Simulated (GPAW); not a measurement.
# Local fields in the dielectric function of NaF (Villiaumite)

Aim: the dielectric function of NaF (Villiaumite), with and without local fields.

Program: GPAW 26.7.0. Level of theory: PBE and many-body steps on it, plane waves. Results are calculated unless marked as measured.

The database entry behind the starting cell differs from later determinations by our own check (0.1 to 0.3 % short, probably kX units), so it need not match the best structure at ambient conditions.

## (1) The structure

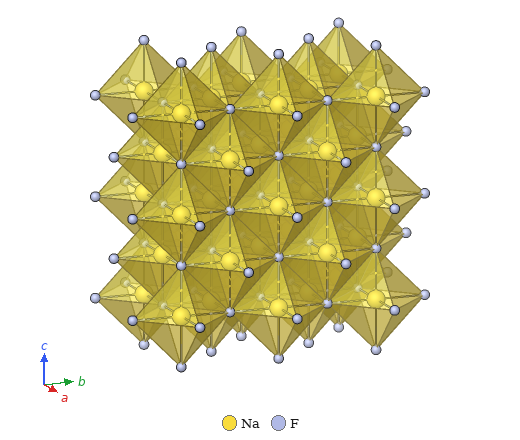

The starting structure, seen slightly off an axis (sodium yellow, fluorine light blue). 1×2×2 cells are drawn. This picture shows the conventional cell, with its axes. Some periodic images of atoms are drawn too.

Coordinates:

```
Na F
1.0
     0.00000    2.31000    2.31000
     2.31000    0.00000    2.31000
     2.31000    2.31000    0.00000
Na F
1 1
Direct
  0.00000 0.00000 0.00000
  0.50000 0.50000 0.50000
```

The cell and positions come from the Crystallography Open Database and are kept as given unless a step says otherwise.

## (2) Empty states on the mesh, 12×12×12 mesh, 32 bands

This step: GPAW 26.7.0; DFT, PBE, plane waves, PAW.

The sums over transitions need many empty states on a uniform mesh; this step solves for them.

run.py

```python
import json
import numpy as np
from gpaw.mpi import world
from gpaw import GPAW

calc = GPAW('gs.gpw').fixed_density(kpts={'size': (12, 12, 12), 'gamma': True},
    nbands=38,
    convergence={'bands': 32},
    txt='nscf.txt')
calc.write('full.gpw', mode='all')
res = {}
kpts = calc.get_ibz_k_points()
res['kpts'] = kpts
res['eigenvalues'] = [calc.get_eigenvalues(kpt=k) for k in range(len(kpts))]
res['n_electrons'] = calc.get_number_of_electrons()

if world.rank == 0:
    with open('result.json', 'w') as f:
        json.dump(res, f, default=lambda x: x.tolist())
```

Launch:

```bash
$ mpirun -n 4 gpaw python run.py
```

Numbers of over 12 decimals in the logs are rounded to 6 here.

The program printed:

```text
Diagonalizing LCAO Hamiltonian
Converting LCAO to pw mode
convergence criteria:
- Maximum integral of absolute [eigenst]ate change: 4e-08 eV^2 / valence electron
maximum number of iterations: 100

SCF iterations
|iter     |     time |      energy | eigst |  dens |
|iter:   1|  |             | +3.67 |       |
|iter:   2|  |             | +2.01 |       |
|iter:   3|  |             | +0.52 |       |
[...]
|iter:  11|  |             | -6.22 |       |
|iter:  12|  |             | -7.00 |       |
|iter:  13|  |             | -7.73c|       |
SCF steps: 13
  __  _  _
 | _ |_)|_||  |
 |__||  | ||/\| - 26.7.0

Input parameters:
  mode=PW(ecut=600.0),
  convergence={'bands': 32},
  gpts=array([20, 20, 20]),
  kpts=MonkhorstPack(size=(12, 12, 12), gamma=True),
  maxiter=100,
  nbands=38,
  occupations=Occupations(name='fermi-dirac', width=0.001, fixmagmom=False),
  parallel={},
  xc=XC(name='PBE')
# Writing to full.gpw (mode='all')
  [... matrices ...]

timing:  # [seconds]
  Total: 0.100  # ━━━━━━━━━━━━━━━━━━━━━━━━━━━━━━━━━━━━━━━━━━━━━━━━━━━━━━━━━━━
```

Run time: 16 s. Hardware: 4 MPI ranks of Intel Xeon 6975P-C (Granite Rapids), shared host; peak memory 0.7 GiB.

This step gave:

| Property | Result |
| --- | --- |
| gap | 6.378 eV |
| k of the valence top | 0, 0, 0 |
| k of the conduction bottom | 0, 0, 0 |
| least direct gap | 6.378 eV |
| k points computed | 72 |
| lowest point of the top converged band, above the valence top | 55.6650 eV |

On this mesh the gap is 6.378 eV.

## (3) RPA response

The response function is computed on a frequency grid, with local fields up to the given cutoff.

This step: linear response, RPA, on PBE, plane waves, PAW.

run.py

```python
import json
import numpy as np
from gpaw.mpi import world
from gpaw.response.df import DielectricFunction

df = DielectricFunction('full.gpw',
    ecut=50,
    nbands=32,
    eta=0.2,
    frequencies={'type': 'nonlinear', 'domega0': 0.05, 'omega2': 10.0},
    intraband=False,
    txt='df.txt')
res = {'optical': {}, 'eels': []}
for d in 'x':
    y0, y = df.get_dielectric_function(direction=d, xc='RPA', filename=None)
    res['optical'][d] = [y0.real, y0.imag, y.real, y.imag]
res['w'] = df.get_frequencies()
for q_c in [[0.0833333333, 0, 0], [0.25, 0, 0], [0.5, 0, 0], [0.75, 0, 0], [1.25, 0, 0]]:
    res['eels'].append(df.get_eels_spectrum(q_c=q_c, xc='RPA', filename=None))

if world.rank == 0:
    with open('result.json', 'w') as f:
        json.dump(res, f, default=lambda x: x.tolist())
```

Launch:

```bash
$ mpirun -n 4 gpaw python run.py
```

The program printed:

```text
Using integrator: PointIntegrator
NonLinearFrequencyDescriptor(from 0.000 to 82.956 eV, 375 points)
Nonperiodic BCs:  [False False False]
Using integrator: PointIntegrator
NonLinearFrequencyDescriptor(from 0.000 to 82.956 eV, 375 points)
Nonperiodic BCs:  [False False False]

Calculating chi0 body with:
    Ground state adapter containing:
    Number of spins: 1
    Number of kpoints: 1728
    Number of irreducible kpoints: 72
    Number of completely occupied states: 7
    Number of partially occupied states: 7
    Occupied states memory: 0.8544921875 M / cpu

    Linear response parametrization:
    q_c: [0.0, 0.0, 0.0]
    Number of frequency points: 375
    Planewave cutoff: 50.0
    Number of bands: 32
    Number of planewaves: 15
    Broadening (eta): 0.2
    comm.size: 4
    kncomm.size: 4
    blockcomm.size: 1

    Memory estimate of potentially large arrays:
        chi0_wGG: 1.287460 M / cpu
Integrating chi0 body.

Symmetries of q_c:
    Direct symmetries (Uq -> q): 48
    Indirect symmetries (TUq -> q): 0
In total 48 allowed symmetries.

  [... matrices ...]
72 groups of equivalent kpoints. 95.833333% reduction.

Integral kind: spectral function

Calculating chi0 optical extensions with:
    Ground state adapter containing:
    Number of spins: 1
    Number of kpoints: 1728
    Number of irreducible kpoints: 72
    Number of completely occupied states: 7
    Number of partially occupied states: 7
    Occupied states memory: 0.8544921875 M / cpu

    Linear response parametrization:
    Number of frequency points: 375
    Planewave cutoff: 50.0
    Number of bands: 32
    Number of planewaves: 15
    Broadening (eta): 0.2
Integrating chi0 head and wings.

Symmetries of q_c:
    Direct symmetries (Uq -> q): 48
    Indirect symmetries (TUq -> q): 0
In total 48 allowed symmetries.

  [... matrices ...]
72 groups of equivalent kpoints. 95.833333% reduction.

Integral kind: spectral function wings

Calculating chi0 body with:
    Ground state adapter containing:
    Number of spins: 1
    Number of kpoints: 1728
    Number of irreducible kpoints: 72
    Number of completely occupied states: 7
    Number of partially occupied states: 7
    Occupied states memory: 0.8544921875 M / cpu

    Linear response parametrization:
    q_c: [0.0833333333, 0.0, 0.0]
    Number of frequency points: 375
    Planewave cutoff: 50.0
    Number of bands: 32
    Number of planewaves: 15
    Broadening (eta): 0.2
    comm.size: 4
    kncomm.size: 4
    blockcomm.size: 1

    Memory estimate of potentially large arrays:
        chi0_wGG: 1.287460 M / cpu
Integrating chi0 body.

Symmetries of q_c:
    Direct symmetries (Uq -> q): 6
    Indirect symmetries (TUq -> q): 0
In total 6 allowed symmetries.

  [... matrices ...]
364 groups of equivalent kpoints. 78.935185% reduction.

Integral kind: spectral function

[... 4 further calls ...]
```

It took 20 s on 4 MPI ranks; peak memory 0.92 GiB.

This step gave:

- ε at zero frequency: 1.774
- the same without local fields: 1.847

The static value is 1.77.

The ε₂ has structure finer than the step of the table below, so its rows give means over 2.5 eV, whole bins alone (the curve runs from 0 to 39.8 eV). Peaks (eV: height): xx, no local fields 11.20: 1.08, 14.00: 1.82, 19.80: 1.12, 29.60: 0.514; xx, local fields 11.20: 0.974, 14.00: 1.45, 20.60: 0.991, 32.20: 0.440.

RPA, broadening 0.2 eV. The ε₂ by photon energy; means over each step:

```
photon energy (eV)  xx, no local fields  xx, local fields
               2.5              0.00635           0.00588
               5.0               0.0323            0.0309
               7.5                0.497             0.482
              10.0                0.832             0.771
              12.5                0.919             0.765
              15.0                 1.14             0.974
              17.5                0.757             0.625
              20.0                0.944             0.812
              22.5                0.464             0.445
              25.0                0.358             0.349
              27.5                0.312             0.277
              30.0                0.445             0.400
              32.5                0.453             0.399
              35.0                0.351             0.376
              37.5                0.271             0.306
```

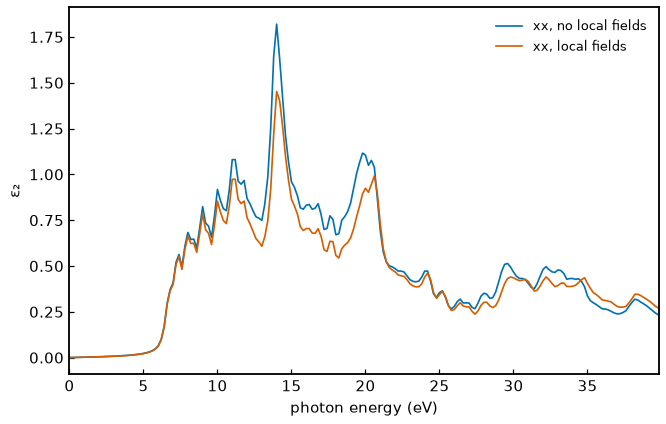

ε₂, plotted against photon energy.

The loss function, xx has structure finer than the step of the table below, so its rows give means over 2.5 eV, whole bins alone (the curve runs from 0 to 39.8 eV). Peaks (eV: height): 11.80: 0.287, 14.80: 0.503, 21.00: 0.791, 24.40: 0.484, 35.00: 0.453.

Optical limit, local fields. Loss function, xx against energy loss; means over each step:

```csv
energy loss (eV),"loss function, xx"
2.5,0.00178
5.0,0.00744
7.5,0.103
10.0,0.194
12.5,0.240
15.0,0.426
17.5,0.371
20.0,0.487
22.5,0.501
25.0,0.374
27.5,0.250
30.0,0.316
32.5,0.362
35.0,0.403
37.5,0.340
```

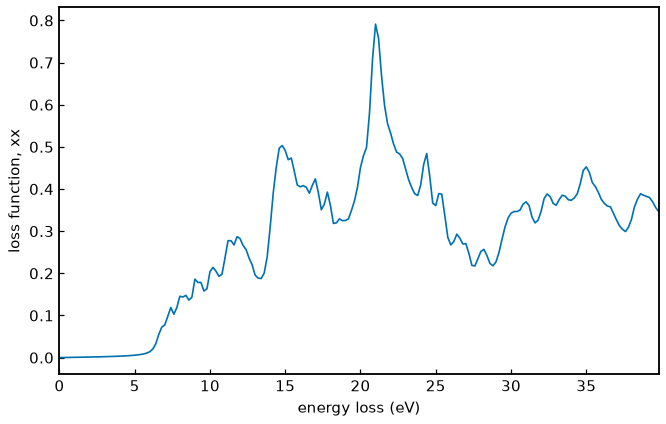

Loss function, xx, plotted against energy loss.

The -Im 1/eps(q) has structure finer than the step of the table below, so its rows give means over 2.5 eV, whole bins alone (the curve runs from 0 to 39.8 eV). Peaks (eV: height): q = 0.196 1/A 14.80: 0.490, 21.00: 0.760, 24.40: 0.472, 35.00: 0.441; q = 0.589 1/A 14.80: 0.424, 21.20: 0.632, 34.80: 0.446; q = 1.178 1/A 21.80: 0.433, 32.20: 0.425, 34.40: 0.445, 38.80: 0.413; q = 1.767 1/A 15.60: 0.186, 21.40: 0.287, 34.80: 0.407, 39.60: 0.394; q = 2.944 1/A 21.00: 0.0811, 32.00: 0.197, 35.40: 0.162, 39.60: 0.188.

RPA, local fields; q along the first reciprocal vector. Table of -Im 1/eps(q) by energy loss; means over each step:

| energy loss (eV) | q = 0.196 1/A | q = 0.589 1/A | q = 1.178 1/A | q = 1.767 1/A | q = 2.944 1/A |
| --- | --- | --- | --- | --- | --- |
| 2.5 | 0.00172 | 0.00142 | 8.4e-4 | 4.5e-4 | 1.3e-4 |
| 5.0 | 0.00680 | 0.00448 | 0.00221 | 0.00110 | 3.1e-4 |
| 7.5 | 0.0986 | 0.0669 | 0.0154 | 0.00546 | 0.00169 |
| 10.0 | 0.191 | 0.168 | 0.0989 | 0.0295 | 0.00640 |
| 12.5 | 0.238 | 0.227 | 0.170 | 0.0746 | 0.0148 |
| 15.0 | 0.414 | 0.380 | 0.263 | 0.162 | 0.0300 |
| 17.5 | 0.357 | 0.314 | 0.208 | 0.112 | 0.0249 |
| 20.0 | 0.470 | 0.409 | 0.283 | 0.168 | 0.0483 |
| 22.5 | 0.494 | 0.482 | 0.385 | 0.247 | 0.0649 |
| 25.0 | 0.371 | 0.351 | 0.289 | 0.204 | 0.0536 |
| 27.5 | 0.251 | 0.245 | 0.216 | 0.162 | 0.0481 |
| 30.0 | 0.319 | 0.319 | 0.314 | 0.276 | 0.115 |
| 32.5 | 0.368 | 0.391 | 0.395 | 0.352 | 0.167 |
| 35.0 | 0.401 | 0.415 | 0.417 | 0.370 | 0.145 |
| 37.5 | 0.337 | 0.348 | 0.364 | 0.342 | 0.141 |

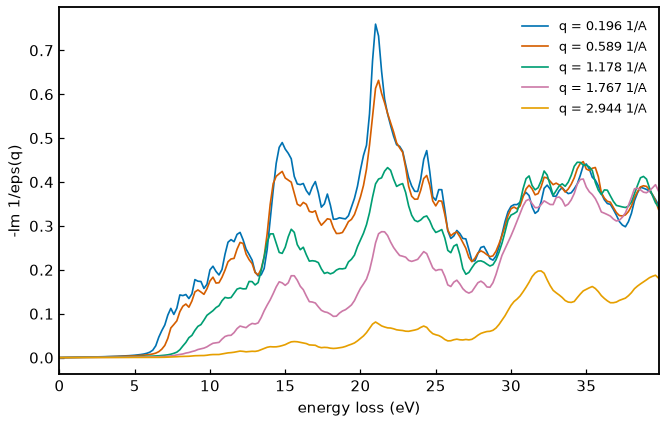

-Im 1/eps(q) against energy loss.

## (4) ALDA response

This step: linear response, ALDA, on PBE, plane waves, PAW.

run.py, as its differences from that of step 3:

```diff
@@ -14,7 +14,7 @@
 for d in 'x':
-    y0, y = df.get_dielectric_function(direction=d, xc='RPA', filename=None)
+    y0, y = df.get_dielectric_function(direction=d, xc='ALDA', filename=None)
     res['optical'][d] = [y0.real, y0.imag, y.real, y.imag]
 res['w'] = df.get_frequencies()
-for q_c in [[0.0833333333, 0, 0], [0.25, 0, 0], [0.5, 0, 0], [0.75, 0, 0], [1.25, 0, 0]]:
-    res['eels'].append(df.get_eels_spectrum(q_c=q_c, xc='RPA', filename=None))
+for q_c in [[0.5, 0, 0]]:
+    res['eels'].append(df.get_eels_spectrum(q_c=q_c, xc='ALDA', filename=None))
```

Launch:

```bash
$ mpirun -n 4 gpaw python run.py
```

The program printed:

```text
Using integrator: PointIntegrator
NonLinearFrequencyDescriptor(from 0.000 to 82.956 eV, 375 points)
Nonperiodic BCs:  [False False False]
Using integrator: PointIntegrator
NonLinearFrequencyDescriptor(from 0.000 to 82.956 eV, 375 points)
Nonperiodic BCs:  [False False False]

Calculating chi0 body with:
    Ground state adapter containing:
    Number of spins: 1
    Number of kpoints: 1728
    Number of irreducible kpoints: 72
    Number of completely occupied states: 7
    Number of partially occupied states: 7
    Occupied states memory: 0.8544921875 M / cpu

    Linear response parametrization:
    q_c: [0.0, 0.0, 0.0]
    Number of frequency points: 375
    Planewave cutoff: 50.0
    Number of bands: 32
    Number of planewaves: 15
    Broadening (eta): 0.2
    comm.size: 4
    kncomm.size: 4
    blockcomm.size: 1

    Memory estimate of potentially large arrays:
        chi0_wGG: 1.287460 M / cpu
Integrating chi0 body.

Symmetries of q_c:
    Direct symmetries (Uq -> q): 48
    Indirect symmetries (TUq -> q): 0
In total 48 allowed symmetries.

  [... matrices ...]
72 groups of equivalent kpoints. 95.833333% reduction.

Integral kind: spectral function

Calculating chi0 optical extensions with:
    Ground state adapter containing:
    Number of spins: 1
    Number of kpoints: 1728
    Number of irreducible kpoints: 72
    Number of completely occupied states: 7
    Number of partially occupied states: 7
    Occupied states memory: 0.8544921875 M / cpu

    Linear response parametrization:
    Number of frequency points: 375
    Planewave cutoff: 50.0
    Number of bands: 32
    Number of planewaves: 15
    Broadening (eta): 0.2
Integrating chi0 head and wings.

Symmetries of q_c:
    Direct symmetries (Uq -> q): 48
    Indirect symmetries (TUq -> q): 0
[...]
(l,m)   max weight  avg weight  included
      (0,0)   1.00000000  0.99981496  yes
      (1,-1)  0.00000000  0.00000000  yes
      (1,0)   0.00000000  0.00000000  yes
[...]
In total: 0.999998 of the surface norm square is covered on average
      In total: 0.999998 of the surface norm square could be covered on average

    RSHE of atom 1
      (l,m)   max weight  avg weight  included
[...]
In total: 1.0 of the surface norm square is covered on average
      In total: 1.0 of the surface norm square could be covered on average

  [... matrices ...]

Calculating chi0 body with:
    Ground state adapter containing:
    Number of spins: 1
    Number of kpoints: 1728
    Number of irreducible kpoints: 72
    Number of completely occupied states: 7
    Number of partially occupied states: 7
    Occupied states memory: 0.8544921875 M / cpu

    Linear response parametrization:
    q_c: [0.5, 0.0, 0.0]
    Number of frequency points: 375
    Planewave cutoff: 50.0
    Number of bands: 32
    Number of planewaves: 22
    Broadening (eta): 0.2
    comm.size: 4
    kncomm.size: 4
    blockcomm.size: 1

    Memory estimate of potentially large arrays:
        chi0_wGG: 2.769470 M / cpu
Integrating chi0 body.

Symmetries of q_c:
    Direct symmetries (Uq -> q): 12
    Indirect symmetries (TUq -> q): 0
In total 12 allowed symmetries.

  [... matrices ...]
189 groups of equivalent kpoints. 89.0625% reduction.

Integral kind: spectral function

Calculating ALDA kernel
Calculating f(G)
    Calculating PAW corrections

    RSHE of atom 0
      (l,m)   max weight  avg weight  included
[...]
[... further lines of this kind ...]
      In total: 0.999998 of the surface norm square is covered on average
      In total: 0.999998 of the surface norm square could be covered on average

    RSHE of atom 1
      (l,m)   max weight  avg weight  included
[...]
(4,-2)  0.00000000  0.00000000  yes
      (4,-1)  0.00000000  0.00000000  yes
      In total: 1.0 of the surface norm square is covered on average
      In total: 1.0 of the surface norm square could be covered on average
```

It took 9.1 s on 4 MPI ranks; peak memory 0.94 GiB; 35 s of CPU time.

Numbers from this step:

```
ε at zero frequency           : 1.820
the same without local fields : 1.847
```

The static value is 1.82.

## (5) RPA response, local-field cutoff (12×12×12 mesh, 32 bands, screening to 100 eV, broadening 0.2 eV)

This step: linear response, RPA, on PBE, plane waves, PAW.

run.py, as its differences from that of step 4:

```diff
@@ -6,3 +6,3 @@
 df = DielectricFunction('full.gpw',
-    ecut=50,
+    ecut=100,
     nbands=32,
@@ -14,3 +14,3 @@
 for d in 'x':
-    y0, y = df.get_dielectric_function(direction=d, xc='ALDA', filename=None)
+    y0, y = df.get_dielectric_function(direction=d, xc='RPA', filename=None)
     res['optical'][d] = [y0.real, y0.imag, y.real, y.imag]
@@ -18,3 +18,3 @@
 for q_c in [[0.5, 0, 0]]:
-    res['eels'].append(df.get_eels_spectrum(q_c=q_c, xc='ALDA', filename=None))
+    res['eels'].append(df.get_eels_spectrum(q_c=q_c, xc='RPA', filename=None))
```

Launch:

```bash
$ mpirun -n 4 gpaw python run.py
```

The program printed:

```text
Using integrator: PointIntegrator
NonLinearFrequencyDescriptor(from 0.000 to 82.956 eV, 375 points)
Nonperiodic BCs:  [False False False]
Using integrator: PointIntegrator
NonLinearFrequencyDescriptor(from 0.000 to 82.956 eV, 375 points)
Nonperiodic BCs:  [False False False]

Calculating chi0 body with:
    Ground state adapter containing:
    Number of spins: 1
    Number of kpoints: 1728
    Number of irreducible kpoints: 72
    Number of completely occupied states: 7
    Number of partially occupied states: 7
    Occupied states memory: 0.8544921875 M / cpu

    Linear response parametrization:
    q_c: [0.0, 0.0, 0.0]
    Number of frequency points: 375
    Planewave cutoff: 100.0
    Number of bands: 32
    Number of planewaves: 59
    Broadening (eta): 0.2
    comm.size: 4
    kncomm.size: 4
    blockcomm.size: 1

    Memory estimate of potentially large arrays:
        chi0_wGG: 19.918442 M / cpu
Integrating chi0 body.

Symmetries of q_c:
    Direct symmetries (Uq -> q): 48
    Indirect symmetries (TUq -> q): 0
In total 48 allowed symmetries.

  [... matrices ...]
72 groups of equivalent kpoints. 95.833333% reduction.

Integral kind: spectral function

Calculating chi0 optical extensions with:
    Ground state adapter containing:
    Number of spins: 1
    Number of kpoints: 1728
    Number of irreducible kpoints: 72
    Number of completely occupied states: 7
    Number of partially occupied states: 7
    Occupied states memory: 0.8544921875 M / cpu

    Linear response parametrization:
    Number of frequency points: 375
    Planewave cutoff: 100.0
    Number of bands: 32
    Number of planewaves: 59
    Broadening (eta): 0.2
Integrating chi0 head and wings.

Symmetries of q_c:
    Direct symmetries (Uq -> q): 48
    Indirect symmetries (TUq -> q): 0
In total 48 allowed symmetries.

  [... matrices ...]
72 groups of equivalent kpoints. 95.833333% reduction.

Integral kind: spectral function wings

Calculating chi0 body with:
    Ground state adapter containing:
    Number of spins: 1
    Number of kpoints: 1728
    Number of irreducible kpoints: 72
    Number of completely occupied states: 7
    Number of partially occupied states: 7
    Occupied states memory: 0.8544921875 M / cpu

    Linear response parametrization:
    q_c: [0.5, 0.0, 0.0]
    Number of frequency points: 375
    Planewave cutoff: 100.0
    Number of bands: 32
    Number of planewaves: 52
    Broadening (eta): 0.2
    comm.size: 4
    kncomm.size: 4
    blockcomm.size: 1

    Memory estimate of potentially large arrays:
        chi0_wGG: 15.472412109375 M / cpu
Integrating chi0 body.

Symmetries of q_c:
    Direct symmetries (Uq -> q): 12
    Indirect symmetries (TUq -> q): 0
In total 12 allowed symmetries.

  [... matrices ...]
189 groups of equivalent kpoints. 89.0625% reduction.

Integral kind: spectral function
```

Run time: 9.5 s. Hardware: 4 MPI ranks; peak memory 1 GiB.

Numbers from this step:

* ε at zero frequency: 1.769
* the same without local fields: 1.847

The static value is 1.77.

(Continued in part 2 of 2.)

[Paths, hosts, dates, memory and timing lines, banners, echoed tables and standing remarks are left out of the program output.]

[Logs are printed without paths, hosts, clocks, repeated set-up lines and the standing remarks that a program may print on its own settings, such as how far it seeks lower states.]

[Runs of the session that timed out or met a known fault of the program may be left out.]

[Hosts, paths, dates, database ids (printed as entryN), source tags and the programs' standing remarks are cut or masked in the printed files.]
